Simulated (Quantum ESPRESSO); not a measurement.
# Which phonons couple to the electrons of Ca

Calcium (Ca) in the cubic space group Fm3̄m, a = 5.524 Å. Computed with PBE in Quantum ESPRESSO: phonons by linear response on 4 × 4 × 4 wavevectors, at the computed lattice constants.

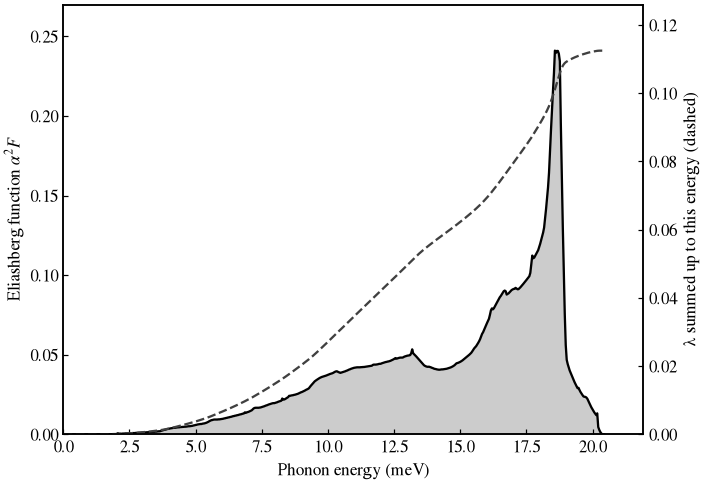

α²F counts the phonons at each energy, weighted by how strongly they scatter electrons at the Fermi level; λ is twice the integral of α²F(ω)/ω. The dashed line ends at λ = 0.11. Half of it comes from phonons under 14.0 meV, although α²F peaks at 18.6 meV: each phonon counts with one over its energy. The logarithmic mean of the phonon energies, weighted by the coupling, is 12.4 meV.

Measured cost of this study's runs, whether or not they are used above (PBE, Ca, 1 atom, k-mesh 12×12×12, cutoff 68 Ry, q-mesh 4×4×4), on shared hosts:

| program | run | hardware | wall time |
| --- | --- | --- | --- |
| Quantum ESPRESSO's ph.x | phonons by linear response | 4 MPI ranks of Intel Xeon at 2.70GHz | 46 min |
| Quantum ESPRESSO's matdyn.x | phonon density of states, Eliashberg function | 1 thread of Intel Xeon at 2.70GHz | 17 s |

Each time is that of one step. Some steps read the files of earlier runs, which need not all be listed here.

[This study's Quantum ESPRESSO runs used version 7.5.]
